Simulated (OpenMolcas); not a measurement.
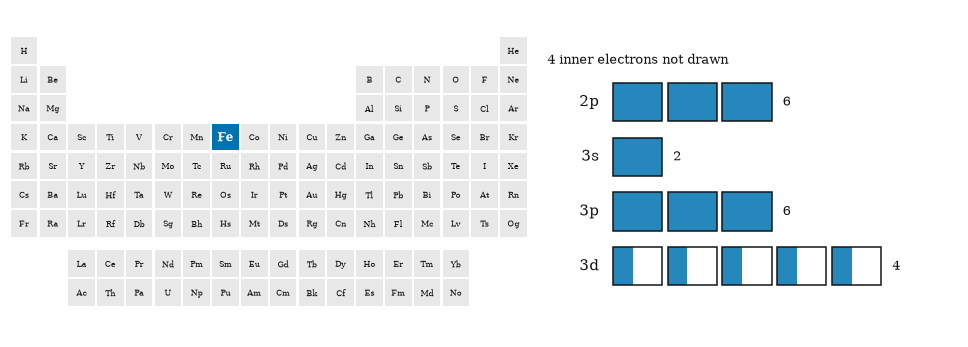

Figure 1. Left, the place of iron in the periodic table; right, the outer shells of the leading configuration of the lowest level: a box for each of the 2l + 1 orbitals, shaded by the share of the shell that is filled, with the electron count at the right.

Run report: Fe⁴⁺, multiconfigurational calculation (part 1 of 2)

- system: Fe⁴⁺, among 8 point charges of −1.04 e at 1.98 Å, cube (Oh), whose field is part of the energies.
- method: state-averaged CASSCF, active space 4 electrons in the shell 3d, basis ANO-RCC-VTZP, DKH2 scalar Hamiltonian, spin-orbit coupling by RASSI with atomic mean-field integrals (OpenMolcas)

### The input
```
&GATEWAY
Coord
1

Fe 0.0 0.0 0.0
Basis=ANO-RCC-VTZP
Group=XYZ
NoMove
AngMom=0.0 0.0 0.0
AMFI
XField
4 Angstrom 0
1.143154 1.143154 1.143154 -1.040000
1.143154 1.143154 -1.143154 -1.040000
1.143154 -1.143154 1.143154 -1.040000
1.143154 -1.143154 -1.143154 -1.040000
&SEWARD
&RASSCF
FileOrb=start.orb
Symmetry=1
Spin=5
nActEl=4 0 0
Inactive=3 6
Ras2=5 0
CIRoot=5 5 1
SDav=5
CIMx=300
Iter=120 100
PrWF=0.3
OrbListing=Nothing
MaxOrb=0
>>> COPY $Project.JobIph JOB001
&RASSCF
FileOrb=start.orb
Symmetry=1
Spin=3
nActEl=4 0 0
Inactive=3 6
Ras2=5 0
CIRoot=45 45 1
SDav=45
CIMx=300
Iter=120 100
PrWF=0.3
OrbListing=Nothing
MaxOrb=0
>>> COPY $Project.JobIph JOB002
&RASSCF
FileOrb=start.orb
Symmetry=1
Spin=1
nActEl=4 0 0
Inactive=3 6
Ras2=5 0
CIRoot=50 50 1
SDav=50
CIMx=300
Iter=120 100
PrWF=0.3
OrbListing=Nothing
MaxOrb=0
>>> COPY $Project.JobIph JOB003
&RASSI
NrOfJobIphs=3 5 45 50
1 2 3 4 5
1 2 3 4 5 6 7 8 9 10 11 12 13 14 15 16 17 18 19 20 21 22 23 24 25 26 27
28 29 30 31 32 33 34 35 36 37 38 39 40 41 42 43 44 45
1 2 3 4 5 6 7 8 9 10 11 12 13 14 15 16 17 18 19 20 21 22 23 24 25 26 27
28 29 30 31 32 33 34 35 36 37 38 39 40 41 42 43 44 45 46 47 48 49 50
IphNames
JOB001
JOB002
JOB003
EJob
SpinOrbit
DIPRint=1.0
SOCoupling=1000.0
Subsets=2
Property=9
'ANGMOM' 1 'ANGMOM' 2 'ANGMOM' 3 'MLTPL  1' 1 'MLTPL  1' 2 'MLTPL  1' 3
'AMFI' 1 'AMFI' 2 'AMFI' 3
SOProperty=3
'ANGMOM' 1 'ANGMOM' 2 'ANGMOM' 3
```

The file start.orb holds starting orbitals from an earlier step. A driver script formed the levels outside the program, from RASSI's spin-orbit matrix and the active-space energies, averaged over the components of each term or state.

Run as:
```bash
OMP_NUM_THREADS=1 MOLCAS_MEM=1689 MOLCAS_PROJECT=a pymolcas a.inp > a.log  # once for each step of the input, in one work folder
```

### Output (extracts)
```
--- SEWARD ---
Basis set label: FE.ANO-RCC...6S5P3D2F1G.

      Electronic valence basis set:
      ------------------
      Associated Effective Charge  26.000000 au
      Associated Actual Charge     26.000000 au
      Nuclear Model: Point charge

      Shell  nPrim  nBasis  Cartesian Spherical Contaminant
         s      21       6        X
         p      15       5        X
         d      10       3                 X
         f       6       2                 X
         g       4       1                 X
                  Relativistic Douglas-Kroll-Hess integrals:
                    - DKH order of Hamiltonian: 2
                    - DKH order of Properties : 0
                  Atomic mean-field integrals
--- RASSCF ---
Wave function specifications:
      -----------------------------

      Number of closed shell electrons          18
      Number of electrons in active shells       4
      Max number of holes in RAS1 space          0
      Max nr of electrons in RAS3 space          0
      Number of inactive orbitals                9
      Number of active orbitals                  5
      Number of secondary orbitals              45
      Spin quantum number                      2.0
      State symmetry                             1
Orbital specifications:
      -----------------------

      Symmetry species                           1   2
                                                ag  au
      Frozen orbitals                            0   0
      Inactive orbitals                          3   6
      Active orbitals                            5   0
      RAS1 orbitals                              0   0
      RAS2 orbitals                              5   0
      RAS3 orbitals                              0   0
      Secondary orbitals                        22  23
      Deleted orbitals                           0   0
      Number of basis functions                 30  29
      Number of CSFs                             5
      Number of root(s) required                 5
      Iter CI   SX   CI       RASSCF       Energy    max ROT     max BLB   max BLB  Level Ln srch  Step   QN
          iter iter root      energy       change     param      element    value   shift minimum  type update
 Nr of preliminary CI iterations:   1
      Total energies have been shifted. Add                -1000.00 au
        1   1    9    0  -275.80444728    0.00E+00  -2.27E-01*   4  10 2 -6.49E-01*  0.00   0.00    SX    NO
        2   1    9    0  -276.36123656   -5.57E-01* -4.03E-02    5  11 2  2.65E-01*  0.11   0.00    SX    NO
        3   1    8    0  -276.39006260   -2.88E-02*  1.73E-02    4  10 2 -6.60E-02*  0.00   0.00    SX    NO
        4   1    8    0  -276.39375413   -3.69E-03* -7.72E-03    6  12 2  3.74E-02*  0.04   0.00    SX    NO
        5   1    8    0  -276.39454074   -7.87E-04*  2.82E-03    4  10 2 -1.65E-02*  0.01   0.68    QN   YES
        6   1    6    0  -276.39475683   -2.16E-04*  1.34E-04    6  19 1 -1.79E-04*  0.02   1.01    QN   YES
        7   1    5    0  -276.39475690   -7.21E-08* -3.45E-05    8  21 1  4.24E-05   0.02   0.77    QN   YES
        8   1    4    0  -276.39475691   -7.91E-09  -6.28E-07    6  12 2  3.65E-06   0.02   1.00    QN   YES
      Convergence after  8 iterations
        9   1    4    0  -276.39475691   -7.28E-12  -6.28E-07    4  10 2  3.21E-07   0.02   1.00    QN   YES
      Natural orbitals and occupation numbers for root  1
      sym 1:   1.000000   1.000000   1.000000  -0.000000   1.000000
      Natural orbitals and occupation numbers for root  2
      sym 1:   1.000000   0.000000   1.000000   1.000000   1.000000
      Natural orbitals and occupation numbers for root  3
      sym 1:   0.000000   1.000000   1.000000   1.000000   1.000000
::    RASSCF root number  1 Total energy:  -1276.39667159
::    RASSCF root number  2 Total energy:  -1276.39667159
::    RASSCF root number  3 Total energy:  -1276.39667159
::    RASSCF root number  4 Total energy:  -1276.39188489
::    RASSCF root number  5 Total energy:  -1276.39188489
--- RASSCF ---
Wave function specifications:
      -----------------------------

      Number of closed shell electrons          18
      Number of electrons in active shells       4
      Max number of holes in RAS1 space          0
      Max nr of electrons in RAS3 space          0
      Number of inactive orbitals                9
      Number of active orbitals                  5
      Number of secondary orbitals              45
      Spin quantum number                      1.0
      State symmetry                             1
Orbital specifications:
      -----------------------

      Symmetry species                           1   2
                                                ag  au
      Frozen orbitals                            0   0
      Inactive orbitals                          3   6
      Active orbitals                            5   0
      RAS1 orbitals                              0   0
      RAS2 orbitals                              5   0
      RAS3 orbitals                              0   0
      Secondary orbitals                        22  23
      Deleted orbitals                           0   0
      Number of basis functions                 30  29
      Number of CSFs                            45
      Number of root(s) required                45
      Iter CI   SX   CI       RASSCF       Energy    max ROT     max BLB   max BLB  Level Ln srch  Step   QN
          iter iter root      energy       change     param      element    value   shift minimum  type update
 Nr of preliminary CI iterations:   1
      Total energies have been shifted. Add                -1000.00 au
        1   1    7    0  -276.20783779    0.00E+00   1.25E-02    6  14 1 -1.72E-02*  0.02   0.00    SX    NO
        2   1    8    0  -276.20879081   -9.53E-04*  3.99E-03    6  10 2 -1.65E-02*  0.00   0.00    SX    NO
        3   1    7    0  -276.20890625   -1.15E-04* -2.12E-03    6  10 2  5.97E-03*  0.00   0.00    SX    NO
        4   1    7    0  -276.20893209   -2.58E-05* -9.90E-04    6  10 2 -3.22E-03*  0.00   0.00    SX    NO
        5   1    7    0  -276.20893825   -6.16E-06*  3.25E-04    6  10 2  1.55E-03*  0.00   0.67    QN   YES
        6   1    4    0  -276.20894022   -1.97E-06* -2.16E-06    6  14 1 -2.62E-06   0.00   1.00    QN   YES
        7   1    3    0  -276.20894022   -2.48E-11  -3.43E-07    6  19 1  5.01E-07   0.00   0.92    QN   YES
      Convergence after  7 iterations
        8   1    3    0  -276.20894022   -4.55E-13  -3.43E-07    6  10 2 -8.47E-08   0.00   0.92    QN   YES
      Natural orbitals and occupation numbers for root  1
      sym 1:   0.656124   0.986742   1.384494   0.485041   0.487598
      Natural orbitals and occupation numbers for root  2
      sym 1:   0.487407   1.385212   0.985964   0.484996   0.656420
      Natural orbitals and occupation numbers for root  3
      sym 1:   0.486083   0.982453   1.388451   0.657740   0.485273
::    RASSCF root number  1 Total energy:  -1276.27660235
::    RASSCF root number  2 Total energy:  -1276.27660235
::    RASSCF root number  3 Total energy:  -1276.27660235
::    RASSCF root number  4 Total energy:  -1276.27496932
::    RASSCF root number  5 Total energy:  -1276.27496932
::    RASSCF root number  6 Total energy:  -1276.27496932
::    RASSCF root number  7 Total energy:  -1276.27175551
::    RASSCF root number  8 Total energy:  -1276.27175551
::    RASSCF root number  9 Total energy:  -1276.27175551
::    RASSCF root number 10 Total energy:  -1276.27140816
::    RASSCF root number 11 Total energy:  -1276.27140816
::    RASSCF root number 12 Total energy:  -1276.26016076
::    RASSCF root number 13 Total energy:  -1276.26016076
::    RASSCF root number 14 Total energy:  -1276.26016076
::    RASSCF root number 15 Total energy:  -1276.25500954
::    RASSCF root number 16 Total energy:  -1276.25500954
::    RASSCF root number 17 Total energy:  -1276.25500954
::    RASSCF root number 18 Total energy:  -1276.25439954
::    RASSCF root number 19 Total energy:  -1276.25439954
::    RASSCF root number 20 Total energy:  -1276.25439954
::    RASSCF root number 21 Total energy:  -1276.25326417
::    RASSCF root number 22 Total energy:  -1276.24418195
::    RASSCF root number 23 Total energy:  -1276.24418195
::    RASSCF root number 24 Total energy:  -1276.24418195
::    RASSCF root number 25 Total energy:  -1276.24117079
::    RASSCF root number 26 Total energy:  -1276.24117079
::    RASSCF root number 27 Total energy:  -1276.23945805
::    RASSCF root number 28 Total energy:  -1276.23945805
::    RASSCF root number 29 Total energy:  -1276.23945805
::    RASSCF root number 30 Total energy:  -1276.23866881
--- RASSCF ---
Wave function specifications:
      -----------------------------

      Number of closed shell electrons          18
      Number of electrons in active shells       4
      Max number of holes in RAS1 space          0
      Max nr of electrons in RAS3 space          0
      Number of inactive orbitals                9
      Number of active orbitals                  5
      Number of secondary orbitals              45
      Spin quantum number                      0.0
      State symmetry                             1
Orbital specifications:
      -----------------------

      Symmetry species                           1   2
                                                ag  au
      Frozen orbitals                            0   0
      Inactive orbitals                          3   6
      Active orbitals                            5   0
      RAS1 orbitals                              0   0
      RAS2 orbitals                              5   0
      RAS3 orbitals                              0   0
      Secondary orbitals                        22  23
      Deleted orbitals                           0   0
      Number of basis functions                 30  29
      Number of CSFs                            50
      Number of root(s) required                50
      Iter CI   SX   CI       RASSCF       Energy    max ROT     max BLB   max BLB  Level Ln srch  Step   QN
          iter iter root      energy       change     param      element    value   shift minimum  type update
 Nr of preliminary CI iterations:   1
      Total energies have been shifted. Add                -1000.00 au
        1   1    6    0  -276.11658123    0.00E+00   6.28E-03    4  12 1 -8.60E-03*  0.00   0.00    SX    NO
        2   1    7    0  -276.11681593   -2.35E-04*  2.00E-03    6  10 2 -8.31E-03*  0.00   0.00    SX    NO
        3   1    7    0  -276.11684558   -2.96E-05*  1.04E-03    6  10 2  3.08E-03*  0.00   0.00    SX    NO
        4   1    7    0  -276.11685233   -6.75E-06* -4.87E-04    6  10 2 -1.67E-03*  0.00   0.00    SX    NO
        5   1    7    0  -276.11685398   -1.65E-06* -1.60E-04    6  10 2  8.10E-04*  0.00   0.67    QN   YES
        6   1    4    0  -276.11685451   -5.35E-07* -9.34E-07    6  10 2 -1.21E-06   0.00   1.00    QN   YES
        7   1    3    0  -276.11685451   -5.91E-12   1.53E-07    6  19 1  2.26E-07   0.00   0.95    QN   YES
      Convergence after  7 iterations
        8   1    3    0  -276.11685451    6.14E-12   1.53E-07    6  10 2 -1.83E-08   0.00   0.95    QN   YES
      Natural orbitals and occupation numbers for root  1
      sym 1:   0.248998   0.248998   1.626502   0.248998   1.626502
      Natural orbitals and occupation numbers for root  2
      sym 1:   0.168686   0.848058   1.129161   0.351488   1.502607
      Natural orbitals and occupation numbers for root  3
      sym 1:   0.228380   0.189869   1.015500   0.952669   1.613581
::    RASSCF root number  1 Total energy:  -1276.21932981
::    RASSCF root number  2 Total energy:  -1276.21711337
::    RASSCF root number  3 Total energy:  -1276.21711337
::    RASSCF root number  4 Total energy:  -1276.21711337
::    RASSCF root number  5 Total energy:  -1276.21495992
::    RASSCF root number  6 Total energy:  -1276.21495992
::    RASSCF root number  7 Total energy:  -1276.21495992
::    RASSCF root number  8 Total energy:  -1276.21091648
::    RASSCF root number  9 Total energy:  -1276.21033070
::    RASSCF root number 10 Total energy:  -1276.21033070
::    RASSCF root number 11 Total energy:  -1276.21010855
::    RASSCF root number 12 Total energy:  -1276.21010855
::    RASSCF root number 13 Total energy:  -1276.21010855
::    RASSCF root number 14 Total energy:  -1276.20554818
::    RASSCF root number 15 Total energy:  -1276.20397716
::    RASSCF root number 16 Total energy:  -1276.20397716
::    RASSCF root number 17 Total energy:  -1276.20397716
::    RASSCF root number 18 Total energy:  -1276.20274087
::    RASSCF root number 19 Total energy:  -1276.20274087
::    RASSCF root number 20 Total energy:  -1276.19845601
::    RASSCF root number 21 Total energy:  -1276.19845601
::    RASSCF root number 22 Total energy:  -1276.19845601
::    RASSCF root number 23 Total energy:  -1276.17083522
::    RASSCF root number 24 Total energy:  -1276.15821441
::    RASSCF root number 25 Total energy:  -1276.15821441
::    RASSCF root number 26 Total energy:  -1276.15821441
::    RASSCF root number 27 Total energy:  -1276.15226733
::    RASSCF root number 28 Total energy:  -1276.15226733
::    RASSCF root number 29 Total energy:  -1276.11932023
::    RASSCF root number 30 Total energy:  -1276.11849891
```

(Continued in part 2.) Outcome of the run: converged.

Time and hardware: the OpenMolcas run behind this took 20 s of wall time on one thread (processor not recorded).
